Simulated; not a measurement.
**LaHg₂: single-point calculation (part 1 of 2)**

- system: LaHg₂ (slab, 9 atoms in the cell)
- method: DFT, PBE, plane waves, PAW, no spin polarisation

The structure derives from an entry of the Crystallography Open Database. Some settings of this run were made unusual or wrong on purpose. Figures and captions count atoms from 1; the log counts them from 0 in places.

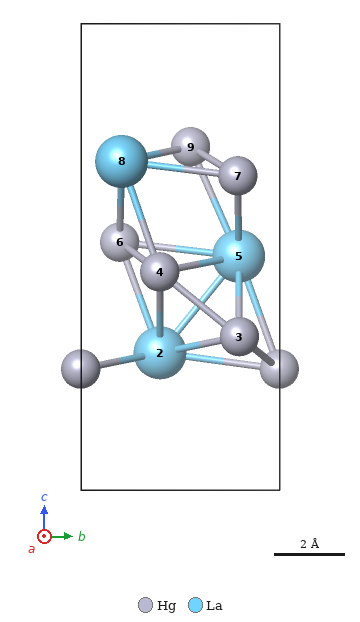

The structure (ball-and-stick view of the cell of the calculation, with the vacuum cut short, along the a axis; atoms are numbered from 1 in the order of the input). An atom can appear more than once, as a periodic image.

### The input
```yaml
crystal:
  lattice:
    - [5.097593092, 0.0, 0.0]
    - [-2.548796546, 5.6891587576, 0.0]
    - [0.0, 0.0, 23.4974545768]
  atoms:
    - { symbol: Hg, position: [0.499107332, 0.9982146641, 0.36174131] }
    - { symbol: La, position: [0.1989313794, 0.3978627588, 0.3814936496] }
    - { symbol: Hg, position: [0.8987554267, 0.7975108534, 0.4012459893] }
    - { symbol: Hg, position: [0.6980387114, 0.3960774228, 0.4802476604] }
    - { symbol: La, position: [0.3975824595, 0.7939579593, 0.4993811292] }
    - { symbol: Hg, position: [0.0975946733, 0.1944522335, 0.5164515759] }
    - { symbol: Hg, position: [0.8967946747, 0.7893874712, 0.5973944426] }
    - { symbol: La, position: [0.6031425418, 0.2042492377, 0.6148631747] }
    - { symbol: Hg, position: [0.2777492371, 0.551432097, 0.6328677843] }
basis:
  ecutwfc: 420
kpoints:
  mp_grid: { grid: [6, 5, 1] }
hamiltonian:
  xc: pbe
scf:
  occupations: { method: gaussian, width: 5.0 }
  max_iter: 50
output:
  forces: true
  eigenvalues: true
efield:
  axis: 3
  dipole_correction: true
  ramp_width: 0.04
```

Run on 4 threads of Arm Neoverse V1, 24 GiB of memory available, shared host.

Command:
```bash
dft run input.yaml --threads 4 --pin off --max-ram 10240MiB --backend cpu --events-out ev --progress --plain --runs-dir out
```

### What the program printed
```
band count auto-derived: 281 (N_el = 153.0; filled up to band 77; 92 by the electrons, moments and atoms)
Engine: dft, aarch64-unknown-linux-gnu
Pseudopotentials: kind: paw
Pseudopotential: Hg, paw, valence charge 20, recommended cutoff 420 eV (normal), Hg.paw
Pseudopotential: La, paw, valence charge 11, recommended cutoff 420 eV (normal), La.paw
Functional definition: PBE
  parameter kappa = 0.804
  parameter beta = 0.06672455060314922
  exchange = pbe_x(kappa = kappa, mu = beta*pi^2/3)
  correlation = pbe_c(beta = beta)
Crystal: 9 atoms, lattice volume = 681.450 Å³
Basis set: ecut = 420 eV, 13361 PW (Γ), exchange–correlation on 72×90×320 points (8 copies of the dense FFT grid, shifted against one another)
Bands: 281, of which v1, the nominal top of the filled ones, is band 77 counted from 1 (76 counted from 0)
Symmetry: 1 space group operations
Space group: P1 (ITA 1), of the structure as read, at distance tolerance 8.8e-5 Å
k-points: 16 of 30 (time reversal used)
Non-local potential: Hg, projectors of the file, l = 0: 3, l = 1: 2, l = 2: 2, l = 3: 1
Non-local potential: La, projectors of the file, l = 0: 3, l = 1: 2, l = 2: 2, l = 3: 3
PAW form: soft (Blöchl's): semilocal exchange-correlation on the pseudo side does not see the compensation charge
PAW one-centre angular grid: Hg, 590 points (default); XC on 64 Gauss nodes
PAW one-centre angular grid: La, 590 points (default); XC on 64 Gauss nodes
Initial density: superposition of atomic densities (neutral atoms: chi_scale 0, normalization atom), corrected by the library's trained network
Initial wavefunctions: pseudopotential atomic-orbital guess
Functional: x = pbe(κ = 0.804, μ = 0.2195149727645171), c = pbe(β = 0.06672455060314922)
SCF iter   1: F=—  HF=-101690.835512 eV  |F-HF|=—  |Δ(HF+E_count)|=         —  Δρ=1.15e-1  dr2=1.67e2  ethr=1.77e-3  p=0.003 e·Å  D=8.44e-4 V/Å  ΔV_dip=-0.02 eV  dr2_dipole=7.49e-4  V_vac-E_F(+/−)=5.26/5.28 eV  ⟨swp⟩=12.6  Hψ=30756  notcnv=0
efield: sawtooth ramp at fractional position 0.9773 (placed from the atoms, in the widest stretch of the axis that holds none; the zero of the levels goes with the place), width 0.0400; the density the first Hamiltonian is built on has a dipole p = 0.003 e·Å; the dipole correction subtracts the counter field D = 8.44e-4 V/Å, which shifts the + side's vacuum level by -0.02 eV against the − side's; the planar-averaged density in the ramp window peaks in size at 7.1e-6 e/Å³
preconditioner: auto → LDOS  [metal: Δε(μ)=0.493 eV  Ē_g=21.162 eV  σ=5.000 eV  W_gap=0.06  n_scr=104 (ndim 8)  ℏωp=14.2 eV  f_vac=0.591  D(μ)=9.82/eV (n_scr^D=58)  β→1.0]
SCF iter   2: F=—  HF=-101674.959445 eV  |F-HF|=—  |Δ(HF+E_count)|=    1.59e1  Δρ=1.67e-2  dr2=5.81e0  ethr=1.77e-3  p=0.003 e·Å  D=9.19e-4 V/Å  ΔV_dip=-0.02 eV  dr2_dipole=1.33e-6  V_vac-E_F(+/−)=6.77/6.80 eV  ⟨swp⟩=2.0  Hψ=8775  notcnv=0
SCF iter   3: F=—  HF=-101674.465941 eV  |F-HF|=—  |Δ(HF+E_count)|=   4.94e-1  Δρ=1.61e-2  dr2=2.06e0  ethr=1.77e-3  p=0.002 e·Å  D=5.46e-4 V/Å  ΔV_dip=-0.01 eV  dr2_dipole=3.65e-5  V_vac-E_F(+/−)=7.58/7.61 eV  ⟨swp⟩=2.1  Hψ=6165  notcnv=0
SCF iter   4: F=—  HF=-101674.098996 eV  |F-HF|=—  |Δ(HF+E_count)|=   3.67e-1  Δρ=5.35e-3  dr2=3.05e-1  ethr=1.34e-3  p=0.001 e·Å  D=3.84e-4 V/Å  ΔV_dip=-0.01 eV  dr2_dipole=4.41e-8  V_vac-E_F(+/−)=7.76/7.78 eV  ⟨swp⟩=1.0  Hψ=5184  notcnv=0
SCF iter   5: F=—  HF=-101674.059975 eV  |F-HF|=—  |Δ(HF+E_count)|=   3.90e-2  Δρ=2.55e-3  dr2=6.77e-2  ethr=1.99e-4  p=0.001 e·Å  D=3.35e-4 V/Å  ΔV_dip=-0.01 eV  dr2_dipole=5.39e-7  V_vac-E_F(+/−)=7.78/7.80 eV  ⟨swp⟩=1.0  Hψ=4490  notcnv=0
SCF iter   6: F=—  HF=-101674.051383 eV  |F-HF|=—  |Δ(HF+E_count)|=   8.59e-3  Δρ=9.13e-4  dr2=9.02e-3  ethr=4.43e-5  p=0.001 e·Å  D=2.70e-4 V/Å  ΔV_dip=-0.01 eV  dr2_dipole=6.36e-9  V_vac-E_F(+/−)=7.79/7.81 eV  ⟨swp⟩=2.0  Hψ=5130  notcnv=0
SCF iter   7: F=—  HF=-101674.050343 eV  |F-HF|=—  |Δ(HF+E_count)|=   1.04e-3  Δρ=5.58e-4  dr2=3.31e-3  ethr=5.90e-6  p=0.001 e·Å  D=3.06e-4 V/Å  ΔV_dip=-0.01 eV  dr2_dipole=3.95e-8  V_vac-E_F(+/−)=7.78/7.80 eV  ⟨swp⟩=2.0  Hψ=5456  notcnv=0
SCF iter   8: F=—  HF=-101674.049826 eV  |F-HF|=—  |Δ(HF+E_count)|=   5.17e-4  Δρ=2.38e-4  dr2=5.97e-4  ethr=2.16e-6  p=0.001 e·Å  D=3.12e-4 V/Å  ΔV_dip=-0.01 eV  dr2_dipole=1.40e-8  V_vac-E_F(+/−)=7.78/7.80 eV  ⟨swp⟩=2.0  Hψ=4822  notcnv=0
SCF iter   9: F=—  HF=-101674.049716 eV  |F-HF|=—  |Δ(HF+E_count)|=   1.10e-4  Δρ=6.79e-5  dr2=4.94e-5  ethr=3.90e-7  p=0.001 e·Å  D=3.15e-4 V/Å  ΔV_dip=-0.01 eV  dr2_dipole=3.60e-9  V_vac-E_F(+/−)=7.78/7.80 eV  ⟨swp⟩=1.9  Hψ=4742  notcnv=0
SCF iter  10: F=—  HF=-101674.049744 eV  |F-HF|=—  |Δ(HF+E_count)|=   2.88e-5  Δρ=4.51e-6  dr2=1.74e-7  ethr=3.23e-8  p=0.001 e·Å  D=3.15e-4 V/Å  ΔV_dip=-0.01 eV  dr2_dipole=1.87e-11  V_vac-E_F(+/−)=7.78/7.80 eV  ⟨swp⟩=2.1  Hψ=5971  notcnv=0
SCF iter  11: F=-101674.049744 eV  HF=-101674.049744 eV  |F-HF|=4.93e-9  |Δ(HF+E_count)|=   3.63e-8  Δρ=8.68e-7  dr2=6.44e-9  ethr=6.54e-11  p=0.001 e·Å  D=3.14e-4 V/Å  ΔV_dip=-0.01 eV  dr2_dipole=6.21e-12  V_vac-E_F(+/−)=7.78/7.80 eV  ⟨swp⟩=19.9  Hψ=24781  notcnv=0
WARN: efield: at this solve's end the planar-averaged density reaches 3.87e-4 e/Å³ inside the ramp window [0.9347, 0.0599] (bound 1e-5 e/Å³); the window's nearer edge stands 7.09 Å from this solve's nearest atom along the axis. Its work functions, free energy, forces, stress, dipole, levels and responses can be off, and this figure does not tell by how much. The cell may have no vacuum along `efield.axis`. A short vacuum, a low `basis.ecutwfc` or `basis.ecutrho_ratio` and negative occupations (`scf.occupations.method`) can put density there. See the manual's quickstart, § The vacuum guard
SCF 1 converged in 11 iterations: F = -101674.049744 eV  dr2 = 6.44e-9
  greatest PAW one-centre occupation: 1.000 electrons in one spin orbital (limit 2), on the Hg atom at site 3 (counted from 0), in its partial waves of l = 0
```

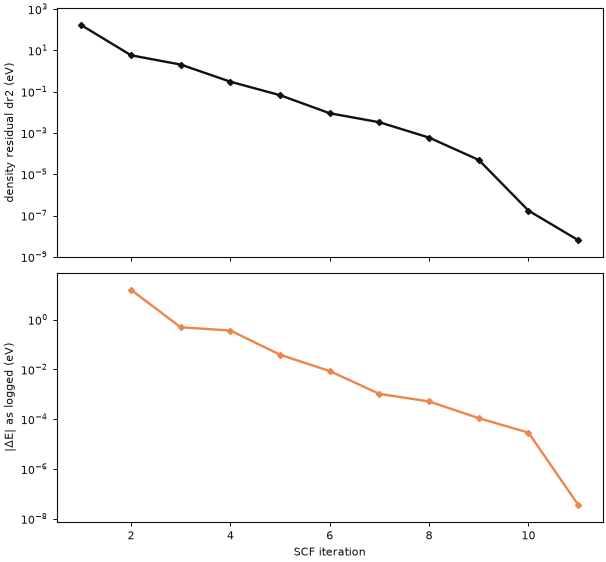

Convergence of the self-consistent field: density residual dr2 and size of the energy change against the SCF iteration. The residual falls at every step.

```
SCF converged after 11 iterations
Free energy (F): -101674.049744 eV
Harris-Foulkes:  -101674.049744 eV  (|F-HF|=4.93e-9)
Internal energy: -101595.666388 eV  (E = F + TS)
E sigma→0 (E₀):  -101634.858066 eV
Entropy (-TS):   -78.383357 eV (-8709.262 meV/atom)
Fermi energy:    0.278162 eV
Dipole field:    D = 0.000312 V/Å  (p = 0.001177 e·Å, saw-weighted, corrected)
Work function:   Φ+ = 7.7836 eV (in doubt: plateau slope 1.0e-1 eV/Å)   Φ− = 7.8021 eV (in doubt: plateau slope 9.1e-2 eV/Å)
Levels:          The Fermi level and band energies are counted from a zero that moves with the ramp; work functions are not
Vacuum region:   at the solve's end the planar-averaged density reaches 3.87e-4 e/Å³ inside the ramp window [0.9347, 0.0599] (bound 1e-5 e/Å³)
--- Per-component energies (eV) ---
  E_band       = -4514.360062
  E_kinetic    = 4202.651220
  E_local      = -142810.906880  (includes V_loc(G=0)·N_el)
  E_nonlocal   = 763.224499
  E_hartree    = 69094.315786
  E_xc         = -1725.357667
  E_vxc        = -1997.524367  (∫ρ·V_xc dr)
  E_paw        = -75939.334827  (= ΣΔE_a)
  E_vpaw       = -2860.448078  (= ΣTr[D̂ρ^β])
  E_aug_tail   = 0.005611  (compensation charges beyond the density's cutoff)
  E_efield     = 0.000000  (sawtooth field / dipole correction)
  E_vefield    = -0.001207  (∫n·V_field dr)
  E_ewald      = 44819.735870
  E_smearing   = -78.383357  (= −TS)
  E_closure    = -0.000000  (closes the sum)
  Σ components = -101674.049744   (vs F -101674.049744, Δ=0.00e0)
--- Forces (eV/Å), atoms counted from 1 ---
  atom   1  Hg    -0.00035200     0.33453451    -0.90507742
  atom   2  La    -0.00067633    -0.23786543    -1.47912944
  atom   3  Hg     0.00374009     0.07315768    -0.45656733
  atom   4  Hg     0.00903830     0.05429728    -0.15145888
  atom   5  La     0.00050252     0.05125449     0.02149282
  atom   6  Hg    -0.00237771    -0.17938409     0.09922785
  atom   7  Hg    -0.01316587     0.12994962     0.51580450
  atom   8  La     0.01388124    -0.48438319     1.45290528
  atom   9  Hg    -0.01059194     0.25844703     0.90271920
  max |Σ_I F_I| component: 8.34e-5 eV/Å
--- Band table (eV; the first three rows and the last of 16) ---
  k-point 0: bands = ["-115.4199", "-115.4175", "-115.3193", "-115.2815", "-115.1693", "-115.1535", "-63.8648", "-63.8457", "-63.8326", "-63.8158", ... 71 levels left out ..., "3.1870", "3.6322", "3.9647", "4.1554", "4.5742", "4.5744", "4.7018", "4.9645", "5.0534", "5.3518", "5.5737", "5.8108", "5.8729", "5.8993", "5.9551", "6.0127", "6.1349", "6.1742", "6.2146", "6.2497", "6.2790", "6.3613", "6.3620", "6.4117", "6.4936", "6.5070", "6.5332", "6.5467", "6.6027",
      "6.6070", "6.6654", "6.7671", "6.8232", "6.8495", "7.1352", "7.1693", "7.2329", "7.5165", "7.5902", "7.6457", "7.6705", "7.7331", "7.9719", "8.1640", "8.4095", "8.7206", "9.2511", "9.3032", "9.5484", "9.8519", "10.1098", "10.1350", "10.2921", "10.3570", "10.5630", "10.6159", "10.6467", "11.0012", "11.0663", "11.2359", "11.2417", "11.7150", "11.7517", "11.8291", "12.1076", "12.1561", "12.2554", "12.3390", "12.3500",
      "12.6842", "12.7271", "13.1443", "13.1631", "13.2440", "13.3423", "13.3997", "13.5199", "13.5659", "13.6820", "13.6899", "13.7846", "13.8032", "13.9834", "14.0391", "14.1163", "14.3841", "14.4270", "14.5329", "14.5700", "14.6534", "14.6740", "14.8544", "14.9418", "15.0812", "15.2427", "15.2968", "15.3814", "15.3975", "15.4757", "15.7073", "15.8500", "15.8887", "15.8968", "16.0016", "16.3547", "16.3773", "16.4869", "16.6434", "16.7271",
      "16.9088", "17.0128", "17.1468", "17.2263", "17.5567", "17.7499", "17.8451", "18.1063", "18.1890", "18.2141", "18.3191", "18.3738", "18.5962", "18.6197", "18.7673", "18.8553", "18.9178", "19.0164", "19.1277", "19.2244", "19.5551", "19.5814", "19.6344", "19.6940", "19.8679", "20.0634", "20.2949", "20.3123", "20.5633", "20.6282", "20.7781", "20.8948", "20.9076", "20.9906", "21.0549", "21.0818", "21.2312", "21.4447", "21.5772", "21.5945",
      "21.7730", "21.8505", "21.9836", "21.9857", "22.0894", "22.1420", "22.1786", "22.3384", "22.4406", "22.4713", "22.6460", "22.6847", "22.7912", "22.8509", "22.8905", "22.9555", "23.0477", "23.0615", "23.1265", "23.1941", "23.2437", "23.2573", "23.4116", "23.4594", "23.6275", "23.6729", "23.7284", "23.8434", "23.9448", "23.9848", "24.0330", "24.2284", "24.2893", "24.3900", "24.3956", "24.6097", "24.6143", "24.6755", "24.7404", "24.7808",
      "24.8175", "24.9062", "25.0171", "25.0472", "25.2042", "25.2073", "25.2591", "25.3721", "25.4637", "25.5442", "25.5551"]
```

The run behind this (9 atoms in its input) took 3 min (wall time) on 4 threads of Arm Neoverse V1. The machine was shared, and the program was a development build.
